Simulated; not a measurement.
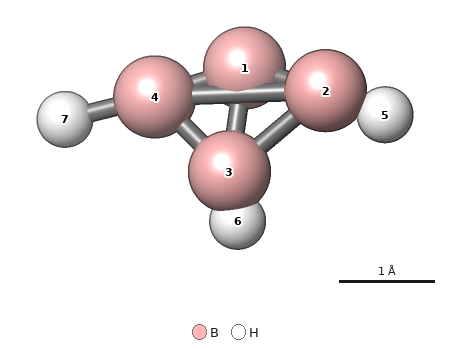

Fig. 1: The structure (ball-and-stick view, seen at a tilt; atoms are numbered from 1 in the order of the input).

## Single-point calculation of B$_{4}$H$_{3}$

- system: B$_{4}$H$_{3}$, multiplicity 2
- method: UHF, ccsd_t/def2-mTZVP

Some settings of this run were made unusual or wrong on purpose. The geometry was changed on purpose from one at this level: B3LYP-D4/def2-TZVP.

**The input**
```yaml
crystal:
  periodic: [false, false, false]
  atoms:
    - {symbol: B, position_ang: [0.490260, 0.002875, -0.390376]}
    - {symbol: B, position_ang: [0.554307, 0.908712, 0.028419]}
    - {symbol: B, position_ang: [-0.429564, 0.043827, 0.284562]}
    - {symbol: B, position_ang: [-0.252761, -0.615799, -0.624936]}
    - {symbol: H, position_ang: [0.760729, 1.301915, 0.538333]}
    - {symbol: H, position_ang: [-0.644457, -0.001192, 0.775866]}
    - {symbol: H, position_ang: [-0.775338, -1.461144, -0.792850]}
basis:
  gaussian: {orbitals: def2-mTZVP}
magnetization: {spin_polarized: true, initial_magnetization: 1}
hamiltonian: {xc: {name: HF}}
correlation: {method: ccsd_t}
scf: {lower_state_search: light}
```

Run as:
```bash
dft run in.yaml --threads 4 --pin off --events-out ev --progress --plain --max-ram 3916MiB
```

**The program's output**
```
Functional definition: HF
  name "HF"
  cite "Fock, Z. Phys. 61, 126 (1930) doi:10.1007/BF01340294"
  parent pbe
  exchange = exact_x
  correlation = 0
803 factors; integrals over basis functions are off by at most 5.2e-4 eV
mean field evaluation 1: about -2659.4445 eV, gradient 4.8e1 eV
mean field evaluation 2: about -2659.6566 eV, gradient 4.7e1 eV
mean field evaluation 4: about -2669.2633 eV, gradient 2.3e0 eV
mean field evaluation 8: about -2669.3581 eV, gradient 3.5e-1 eV
mean field evaluation 16: about -2669.3689 eV, gradient 3.4e-6 eV
mean field evaluation 32: about -2669.3674 eV, gradient 4.0e-1 eV
mean field evaluation 64: about -2666.8726 eV, gradient 5.1e-3 eV
mean field evaluation 96: about -2665.8748 eV, gradient 6.6e-1 eV
mean field evaluation 128: about -2665.7496 eV, gradient 6.9e-1 eV
mean field -2669.36893730 eV, -98.0974990825 hartree, gradient 3.4e-6 eV, S^2 0.778871; 3 other end points of the search recorded, 0 dependent functions left out
determinant -2669.36893730 eV, -98.0974990825 hartree, with singles and doubles -2679.44151619 eV, -98.4676595293 hartree
determinant -2666.87255436 eV, -98.0057587016 hartree, with singles and doubles -2677.11679057 eV, -98.3822274384 hartree
4 core orbitals not correlated: weight in the atoms' cores, before any rotation towards them, 1.000 or more for the frozen orbitals, at most 0.000 for the correlated occupied ones
reference -2669.36893730 eV, -98.0974990825 hartree; 8, 7 occupied and 73, 74 virtual orbitals, 803 factors
second order -9.22627919 eV of doubles, -0.00000000 eV of singles
cycle   1  -10.03404566 eV  change   -4.3e-1 eV  update   2.1e-2
cycle   2  -10.05527563 eV  change   -2.1e-2 eV  update   5.5e-3
cycle   3  -10.05729278 eV  change   -2.0e-3 eV  update   2.4e-3
cycle   4  -10.05800002 eV  change   -7.1e-4 eV  update   9.7e-4
cycle   5  -10.05842294 eV  change   -4.2e-4 eV  update   6.1e-4
cycle   6  -10.05865622 eV  change   -2.3e-4 eV  update   3.8e-4
cycle   7  -10.05877022 eV  change   -1.1e-4 eV  update   1.5e-4
cycle   8  -10.05876628 eV  change    3.9e-6 eV  update   6.5e-5
cycle   9  -10.05873734 eV  change    2.9e-5 eV  update   3.6e-5
cycle  10  -10.05873542 eV  change    1.9e-6 eV  update   2.2e-5
cycle  11  -10.05873680 eV  change   -1.4e-6 eV  update   1.3e-5
perturbative correction -0.39417677 eV, -0.0144857292 hartree
Total energy: -2679.82185087 eV, -98.4816365711 hartree
```

**Outcome**

```tsv
quantity	value
outcome	converged
total energy	−2679.8219 eV
mean-field energy	−2669.3689 eV
CCSD correlation	−10.0587 eV
(T) correction	−0.3942 eV
T1 diagnostic	0.017
⟨S²⟩	0.779
SCF solution under orbital rotations	stable
hardware	4 threads of Arm Neoverse V1, 23 GiB of memory available, shared host
wall time	4.9 s (CPU time 17 s)
peak memory	0.5 GiB
```

**What went wrong**

The input was spoiled on purpose: squeeze. The run converged all the same; its numbers are those of the faulty input and shouldn't be used.
